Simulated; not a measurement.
## Ga_N in GaN (P6_3mc), charge +1

One charge state (+1) of a antisite in GaN (P6_3mc), run in a cell of 72 host atoms with 1 N taken out and 1 Ga put in.

Calculated with an electronic-structure code; plane-wave PAW DFT, r2SCAN and HSE06; relaxation and single points of a defect supercell at fixed charge in a uniform background.

**1. The starting structure**

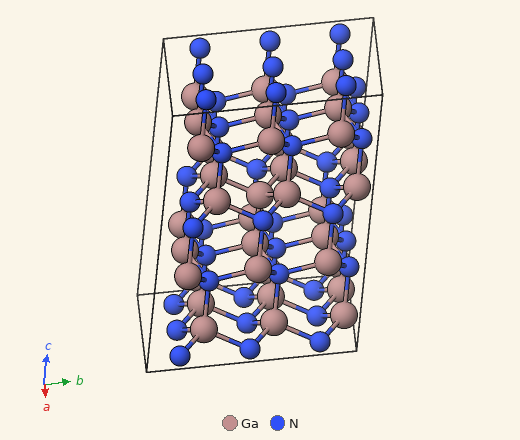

Start, viewed slightly off an axis; gallium pink, nitrogen blue. Some periodic images of atoms are drawn too.

The cell holds 72 atoms: 37 Ga and 35 N. Cell: a = 9.549 Å, b = 9.549 Å, c = 10.367 Å, α = 90.0°, β = 90.0°, γ = 120.0°. It derives from GaN (space group P6_3mc). Nearest the centre at fractional (0.556, 0.444, 0.438): Ga35 at 0.00 Å, Ga58 at 1.95 Å, Ga26 at 1.95 Å, Ga34 at 1.95 Å, Ga33 at 1.95 Å, N60 at 3.18 Å, N28 at 3.18 Å, N64 at 3.18 Å. The cell carries charge +1.

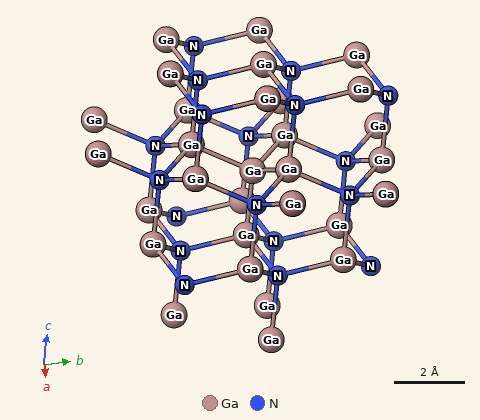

The atoms within 5 Å of the centre.

As a file:

```xyz
72
Lattice="9.5493 0.0000 0.0000 -4.7746 8.2699 0.0000 0.0000 0.0000 10.3672" Properties=species:S:1:pos:R:3 pbc="T T T"
Ga    1.5915    0.9189    2.5871
Ga    0.0000    1.8377    5.1789
N     1.5915    0.9189    4.5403
N     0.0000    1.8377    1.9485
Ga    1.5915    0.9189    7.7707
Ga    0.0000    1.8377   10.3625
N     1.5915    0.9189    9.7239
N     0.0000    1.8377    7.1321
Ga    0.0000    3.6755    2.5871
Ga   -1.5916    4.5944    5.1789
N     0.0000    3.6755    4.5403
N    -1.5916    4.5944    1.9485
Ga    0.0000    3.6755    7.7707
Ga   -1.5916    4.5944   10.3625
N     0.0000    3.6755    9.7239
N    -1.5916    4.5944    7.1321
Ga   -1.5916    6.4322    2.5871
Ga   -3.1831    7.3510    5.1789
N    -1.5916    6.4322    4.5403
N    -3.1831    7.3510    1.9485
Ga   -1.5916    6.4322    7.7707
Ga   -3.1831    7.3510   10.3625
N    -1.5916    6.4322    9.7239
N    -3.1831    7.3510    7.1321
Ga    4.7747    0.9189    2.5871
Ga    3.1831    1.8377    5.1789
N     4.7747    0.9189    4.5403
N     3.1831    1.8377    1.9485
Ga    4.7747    0.9189    7.7707
Ga    3.1831    1.8377   10.3625
N     4.7747    0.9189    9.7239
N     3.1831    1.8377    7.1321
Ga    3.1832    3.6755    2.5871
Ga    1.5915    4.5944    5.1789
Ga    3.1832    3.6755    4.5403
N     1.5915    4.5944    1.9485
Ga    3.1832    3.6755    7.7707
Ga    1.5915    4.5944   10.3625
N     3.1832    3.6755    9.7239
N     1.5915    4.5944    7.1321
Ga    1.5916    6.4322    2.5871
Ga    0.0000    7.3510    5.1789
N     1.5916    6.4322    4.5403
N     0.0000    7.3510    1.9485
Ga    1.5916    6.4322    7.7707
Ga    0.0000    7.3510   10.3625
N     1.5916    6.4322    9.7239
N     0.0000    7.3510    7.1321
Ga    7.9577    0.9189    2.5871
Ga    6.3662    1.8377    5.1789
N     7.9577    0.9189    4.5403
N     6.3662    1.8377    1.9485
Ga    7.9577    0.9189    7.7707
Ga    6.3662    1.8377   10.3625
N     7.9577    0.9189    9.7239
N     6.3662    1.8377    7.1321
Ga    6.3662    3.6755    2.5871
Ga    4.7746    4.5944    5.1789
N     6.3662    3.6755    4.5403
N     4.7746    4.5944    1.9485
Ga    6.3662    3.6755    7.7707
Ga    4.7746    4.5944   10.3625
N     6.3662    3.6755    9.7239
N     4.7746    4.5944    7.1321
Ga    4.7746    6.4322    2.5871
Ga    3.1831    7.3510    5.1789
N     4.7746    6.4322    4.5403
N     3.1831    7.3510    1.9485
Ga    4.7746    6.4322    7.7707
Ga    3.1831    7.3510   10.3625
N     4.7746    6.4322    9.7239
N     3.1831    7.3510    7.1321
```

The host's dielectric constants go in as inputs: (5.84, 5.84, 6.02) for the electrons alone, (10.10, 10.10, 11.18) with the ions, computed on the host (DFPT, PBEsol).

The cell's shortest repeat is 9.5 Å.

Spin is on, and the cell's moment is fixed at 1 μB.

**2. Geometry, r2SCAN**

Each atom starts 0.05 Å or so off its site in a random direction: a symmetric start keeps its symmetry, and would miss off-centre moves and Jahn–Teller distortions. Forces are taken at one point at (¼, ¼, ¼). The cell holds 1 electron fewer than the neutral one, with a uniform background that keeps it neutral on the whole. The electron count is odd, so at least one spin is unpaired; this run locks the moment at 1 μB.

qp1_M1.relax/input.yaml

```yaml
crystal:
  lattice:
    - [3.18308641, 0.0, 0.0]
    - [-1.5915432, 2.75663369, 0.0]
    - [0.0, 0.0, 5.18358056]
  atoms:
    - { symbol: Ga, position: [0.666667, 0.333333, 0.499108] }
    - { symbol: Ga, position: [0.333333, 0.666667, 0.999108] }
    - { symbol: "N", position: [0.666667, 0.333333, 0.875892] }
    - { symbol: "N", position: [0.333333, 0.666667, 0.375892] }
  supercell: [3, 3, 2]
  defects: [{ substitution: { at: 34, symbol: Ga } }]
total_charge: 1
basis:
  ecutwfc: 500
  xc_grid: 2
hamiltonian:
  xc: r2scan
kpoints:
  mp_grid: { grid: [1, 1, 1], shift: [0.25, 0.25, 0.25] }
magnetization:
  spin_polarized: true
  initial_magnetization: 1
  spin_locking: { lock_magnetization: hard }
scf:
  occupations: { method: fixed }
  max_iter: 100
output:
  forces: true
  charged_corrections:
    epsilon: [5.84, 5.84, 6.02]
    static_epsilon: [10.1, 10.1, 11.18]
    defect_position: [0.555556, 0.444444, 0.437946]
relax:
  f_tol: 0.02
  max_steps: 60
  random_displacement: { amplitude: 0.05, seed: 7077 }
checkpoint:
  write: "../qp1_M1.relax.run"
  compress: false
  write_wavefunctions: true
  write_every: 100000
```

Command:

```console
$ dft run input.yaml --threads 32 --pin off --max-ram 84787MiB --backend cuda --events-out ev --progress --plain --runs-dir out --max-vram 78GiB
```

Numbers of over 12 decimals in the logs are rounded to 6 here.

The log of the run:

```text
[... repeated set-up lines and file paths are left out, and long positions are rounded to six places ...]
Warning: This run holds its total moment fixed (magnetization.spin_locking.lock_magnetization: hard) and mixes its density by anderson or broyden (scf.mixing.algorithm, typed or taken by auto). [...]
Engine: dft, aarch64-unknown-linux-gnu
Pseudopotentials: kind: paw
Pseudopotential: Ga, paw, valence charge 13, recommended cutoff 500 eV (meta_gga), Ga.paw
Pseudopotential: N, paw, valence charge 5, recommended cutoff 500 eV (meta_gga), N.paw
Functional definition: r2SCAN
  parameter k0 = 0.174
  parameter k1 = 0.065
  parameter a1 = 4.9479
  exchange = r2scan_x(k0 = k0, k1 = k1, a1 = a1)
  correlation = r2scan_c
[...]
Crystal: 72 atoms, lattice volume = 818.710 Å³
Basis set: ecut = 500 eV, 20899 PW (Γ), exchange–correlation on 144×144×160 points (8 copies of the dense FFT grid, shifted against one another)
Bands: 400, of which v1, the nominal top of the filled ones, is band 328 counted from 1 (327 counted from 0)
Symmetry: 1 space group operations
k-points: 1
Non-local potential: Ga, projectors of the file, l = 0: 2, l = 1: 2, l = 2: 3, l = 3: 1
Non-local potential: N, projectors of the file, l = 0: 2, l = 1: 2, l = 2: 1
PAW form: soft (Blöchl's): semilocal exchange-correlation on the pseudo side does not see the compensation charge
PAW frozen core: Ga, regenerated for the run's functional (the file was generated under x = pbe(κ = 0.804, μ = 0.219515), c = pbe(β = 0.066725))
PAW frozen core: N, regenerated for the run's functional (the file was generated under x = pbe(κ = 0.804, μ = 0.219515), c = pbe(β = 0.066725))
PAW one-centre angular grid: Ga, 590 points (default); XC on 160 Gauss nodes
PAW one-centre angular grid: N, 302 points (default); XC on 160 Gauss nodes
Initial density: superposition of atomic densities (chi_scale 0.1, normalization cell, long waves kept (reshape's long-wave potential 0.49 eV rms))
Starting moments: Σ|m| = 1 μB on 72 of 72 sites
Initial wavefunctions: pseudopotential atomic-orbital guess
[...]
Functional: x = r2scan, c = r2scan; τ floored in thin density (d = 2e-4 eV/Å³)
SCF iter   1: F=—  HF=-153771.509716 eV  |Δ(HF+E_count)|=         —  Δρ=5.25e-2 (↑5.22e-2 ↓5.25e-2)  dr2=1.01e2  dr2_τ=2.30e0  dr2_m=2.92e-2  M=1.000 μB ∫|m|=1.027 μB  Hψ=2320
preconditioner: auto → Resta (q_TF=auto, 2.629 Å⁻¹)  ε∞=4.4  [insulator: Δε(μ)=0.109 eV  Ē_g=18.020 eV  n_scr=236 (ndim 8)  ℏωp=33.2 eV  f_vac=0.000  ε∞_Penn≈4.4]
spin=Collinear: Resta preconditioning applied to the charge; magnetization (m = ρ↑ − ρ↓) channel mixes plain (no charge-response kernel on spin).
SCF iter   2: F=—  HF=-153755.842138 eV  |Δ(HF+E_count)|=    1.57e1  Δρ=3.36e-2 (↑3.36e-2 ↓3.35e-2)  dr2=3.28e1  dr2_τ=1.30e-1  dr2_m=3.54e-2  M=1.000 μB ∫|m|=1.250 μB  Hψ=1544  κ⁻¹=1.0e0(r=1)
[...]
SCF iter  15: F=-153752.638795 eV  HF=-153752.638795 eV  |Δ(HF+E_count)|=   7.55e-7  Δρ=6.35e-6 (↑5.81e-6 ↓6.35e-6)  dr2=1.20e-6  dr2_τ=5.36e-9  dr2_m=1.65e-8  M=1.000 μB ∫|m|=2.158 μB  Hψ=2119
SCF 1 converged in 15 iterations: F = -153752.638795 eV  dr2 = 1.20e-6
  greatest PAW one-centre occupation: 0.995 electrons in one spin orbital (limit 2), on the Ga atom at site 32 (counted from 0), in its partial waves of l = 2
relax step   1: F+E_penalty+E_count = -153752.63879467 eV  Δ(F+E_penalty+E_count) = +0.000e0 eV  max|allowed force component| = 1.088e1 eV/Å  Δτ_max = 0.0000 Å  (15 SCF iters, dr2 threshold 1.00e-5 eV, accepted)
[...]
Starting moments: Σ|m| = 1 μB on 72 of 72 sites; this step starts from the density that it was given
[...]
iter 1 solved again at ethr=2.11e-4 eV; its pass at ethr=3.10e-3 eV (dr2=1.38e0 eV) is discarded
SCF iter   1: F=—  HF=-153757.989214 eV  |Δ(HF+E_count)|=         —  Δρ=7.85e-3 (↑7.14e-3 ↓7.85e-3)  dr2=1.38e0  dr2_τ=3.72e-1  dr2_m=1.67e-2  M=1.000 μB ∫|m|=2.151 μB  Hψ=3425
[...]
SCF 2 converged in 10 iterations: F = -153758.829053 eV  dr2 = 9.65e-6
[...]
SCF 3 converged in 8 iterations: F = -153760.632262 eV  dr2 = 4.53e-5
[...]
SCF 4 converged in 10 iterations: F = -153760.615117 eV  dr2 = 3.06e-6
[...]
SCF 5 converged in 14 iterations: F = -153760.710894 eV  dr2 = 7.77e-9
[...]
SCF 6 converged in 13 iterations: F = -153760.610053 eV  dr2 = 4.73e-8
[...]
SCF 7 converged in 15 iterations: F = -153760.714492 eV  dr2 = 4.35e-9
[...]
SCF 8 converged in 8 iterations: F = -153760.714761 eV  dr2 = 2.01e-8
[...]
iter 1 solved again at ethr=3.13e-12 eV; its pass at ethr=3.10e-3 eV (dr2=2.05e-8 eV) is discarded
SCF iter   1: F=—  HF=-153760.714761 eV  |Δ(HF+E_count)|=         —  Δρ=7.43e-7 (↑7.43e-7 ↓7.23e-7)  dr2=2.01e-8  dr2_τ=7.59e-11  dr2_m=1.57e-10  M=1.000 μB ∫|m|=2.184 μB  Hψ=2873
[...]
SCF iter   2: F=-153760.714761 eV  HF=-153760.714761 eV  |Δ(HF+E_count)|=   9.84e-9  Δρ=5.57e-7 (↑5.57e-7 ↓5.54e-7)  dr2=1.18e-8  dr2_τ=3.96e-11  dr2_m=3.86e-11  M=1.000 μB ∫|m|=2.184 μB  Hψ=1464
SCF 9 converged in 2 iterations: F = -153760.714761 eV  dr2 = 1.18e-8
[...]
NSCF: frozen V_eff on 1 k-points
the band table was solved once a step of the walk had ended and its energy, with any forces and stress, was formed, with the checks that follow a solve (2901 applications of the Hamiltonian). They found nothing against the state; [...]
SCF converged after 2 iterations
Stability not checked: this state was not tested for a lower state beside it, because the mixer in use, unlike msr1, does not test its closes by its own steps (another_mixer; see scf.mixing.algorithm and scf.lower_state_search)
Magnetization: 1.0000 μB (328.0000 up, 327.0000 down)
Absolute magnetization: 2.2138 μB (∫|ρ↑−ρ↓|, with the PAW one-centre terms)
Spin contamination: 0.7138 ħ² per cell (⟨S²⟩ above its minimum at these occupations)
Per-site moments (μB) at R_I (Å): [(-0.000222676, 0.800185), (0.000224041, 0.799912), (0.00766636, 0.782819), [... 6 left out ...]
Free energy (F): -153760.714761 eV
Harris-Foulkes:  -153760.714761 eV  (|F-HF|=8.21e-9)
Internal energy: -153760.714761 eV  (E = F + TS)
E sigma→0 (E₀):  -153760.714761 eV
Fermi energy:    10.720844 (↑ 10.717159, ↓ 10.720844) eV
--- Per-component energies (eV) ---
  E_band       = -477.411237
  E_kinetic    = 8885.621642
  E_local      = -71604.406671  (includes V_loc(G=0)·N_el)
  E_nonlocal   = 17518.979374
  E_hartree    = 33120.254465
  E_xc         = -4388.823910
  E_vxc        = -5148.955239  (∫ρ·V_xc dr)
  E_paw        = -78795.952164  (= ΣΔE_a)
  E_vpaw       = -16650.199334  (= ΣTr[D̂ρ^β])
  E_aug_tail   = -0.000896  (compensation charges beyond the density's cutoff)
  E_vtau       = 281.041218  (kinetic-family band-sum trace: ∫τ·v_τ [+ j·A + Jᵃ·Aᵃ] dr)
  E_ewald      = -58471.188256
  E_core_change = -25.198345  (= ΣΔE_core)
  E_smearing   = -0.000000  (= −TS)
  E_closure    = -0.000000  (closes the sum)
  E_deformation_potential = 18.311515  (in the stress; not in F)
  Σ components = -153760.714761   (vs F -153760.714761, Δ=0.00e0)
--- Forces (eV/Å), atoms counted from 1 ---
  atom   1  Ga     0.00172045     0.00017708    -0.00206645
  atom   2  Ga    -0.00010536     0.00195620     0.00231478
  [... 4 atoms left out ...]
  [... 66 more lines of this table ...]
  max |Σ_I F_I| component: 9.17e-4 eV/Å
--- Charged-cell corrections in eV (Makov–Payne, q = +1.000 e, ε = [10.100, 10.100, 11.180]) ---
  F (periodic)     = -153760.714761  (uncorrected; the corrections below are reported, never added to it)
  E_corr1          = +0.209944  (monopole, q²α_M/2ε̄L, of the cell on which ε is isotropic)
  F Makov-Payne    = -153760.504816  (F + E_corr1; no measured alignment; for a localised charge, not one spread in a band: unchecked)
  no potential alignment in this run, which stands beside a crystal: run the host's input off dft write-host-input, and read the two finished runs by dft place-levels (neither reads a slab, a wire or a sheet, whose cell leaves a vacuum)
--- Band table (eV) ---
  k-point 0 ↑: bands = ["-7.0272", "-6.8258", "-6.8176", "-6.7313", "-6.5906", "-6.5649", "-6.4565", "-6.4335", "-6.3787", "-6.3442", [... rest cut ...]
  k-point 0 ↓: bands = ["-7.0121", "-6.8113", "-6.7960", "-6.7145", "-6.5688", "-6.5513", "-6.4367", "-6.4039", "-6.3685", "-6.3156", [... rest cut ...]
--- Relaxed structure (8 steps of the walk, 6 accepted, 0 SCFs on fresh bases) ---
  F+E_penalty+E_count = -153760.71476063 eV   max|allowed force component| = 5.572e-3 eV/Å
  atoms:
    - { symbol: Ga, position: [0.222232, 0.110243, 0.248267] }
    - { symbol: Ga, position: [0.110356, 0.222056, 0.499709] }
    [... 4 atoms left out ...]
  [... 66 more lines of this table ...]
```

Wall time 13 s (1 × NVIDIA GB200 with 32 threads of Arm Neoverse V2, shared host); peak memory 2.4 GiB; 43 s of CPU time.

Relaxation path:

| step | energy less that of the first step (eV) | largest force component (eV/Å) |
| --- | --- | --- |
| 1 | 0.0000 | 10.8849 |
| 2 | -6.1903 | 3.7273 |
| 3 | -7.9935 | 0.6188 |
| 4 | -7.9763 | 0.6269 |
| 5 | -8.0721 | 0.0816 |
| 6 | -7.9713 | 0.7472 |
| 7 | -8.0757 | 0.0239 |
| 8 | -8.0760 | 0.0056 |

Relaxation steps 4, 6 were tried and not accepted.

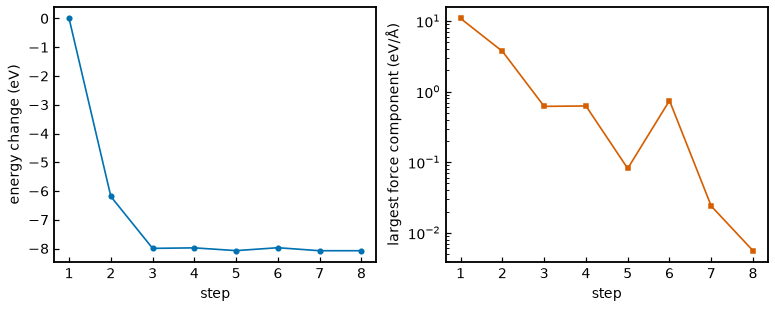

Energy and largest force along the relaxation.

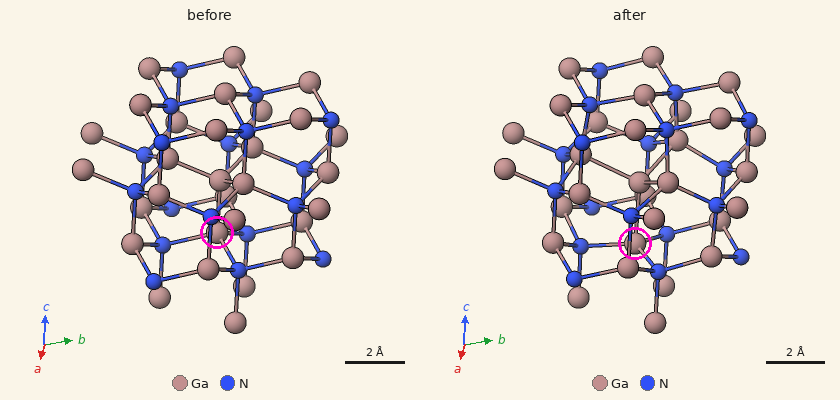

Before and after: the atoms that start within 5 Å of the centre. Ga33, which moves most, is ringed if it is among them.

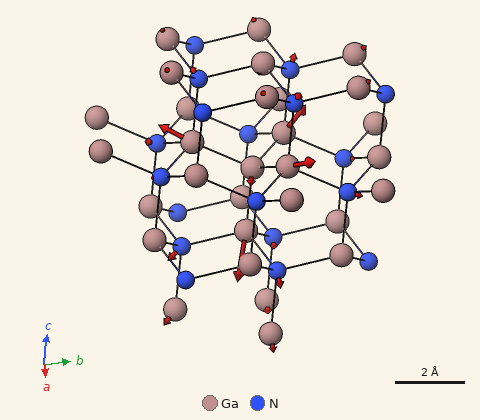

Displacements in the relaxation from the typed sites near the centre, exaggerated, the mean shift taken out; the longest in the cell stands for 0.45 Å.

The atoms that moved most (Å, from the sites as typed, ahead of the random displacement, the mean shift of all atoms taken out):

| atom | dx | dy | dz | length |
| --- | --- | --- | --- | --- |
| Ga33 | 0.029 | -0.030 | -0.451 | 0.453 |
| Ga34 | -0.248 | 0.171 | 0.170 | 0.346 |
| Ga58 | 0.202 | 0.199 | 0.126 | 0.310 |
| Ga26 | -0.055 | -0.269 | 0.100 | 0.292 |
| N28 | 0.003 | -0.082 | -0.107 | 0.135 |
| N60 | 0.060 | 0.030 | -0.095 | 0.117 |
| Ga30 | -0.002 | -0.052 | -0.095 | 0.108 |
| N40 | -0.034 | 0.020 | 0.097 | 0.105 |

The largest force component ends at 0.0056 eV/Å, within the tolerance of 0.02 eV/Å. The energy fell by 8.08 eV, counted from the randomly displaced start.

Neighbours of Ga35 at the end:

| atom | distance (Å) |
| --- | --- |
| Ga26 | 2.269 |
| Ga58 | 2.286 |
| Ga33 | 2.301 |
| Ga34 | 2.323 |
| N36 | 3.166 |
| N59 | 3.195 |
| N11 | 3.203 |
| N60 | 3.211 |
| N27 | 3.212 |
| N28 | 3.228 |
| N43 | 3.230 |
| N3 | 3.268 |
| N67 | 3.269 |

(Continued in part 2 of 2.)

[Logs are printed without paths, hosts, clocks, repeated set-up lines and the standing remarks that a program may print on its own settings, such as how far it seeks lower states.]

[Hosts, paths, dates, database ids (printed as entryN), source tags and the programs' standing remarks are cut or masked in the printed files.]

[A defect's name tells the site on which it was built; relaxed atoms can leave that site.]

[For some hosts the program warned that the k-mesh of the response run may be too coarse for force constants and the static dielectric constant; such warnings are not shown here.]
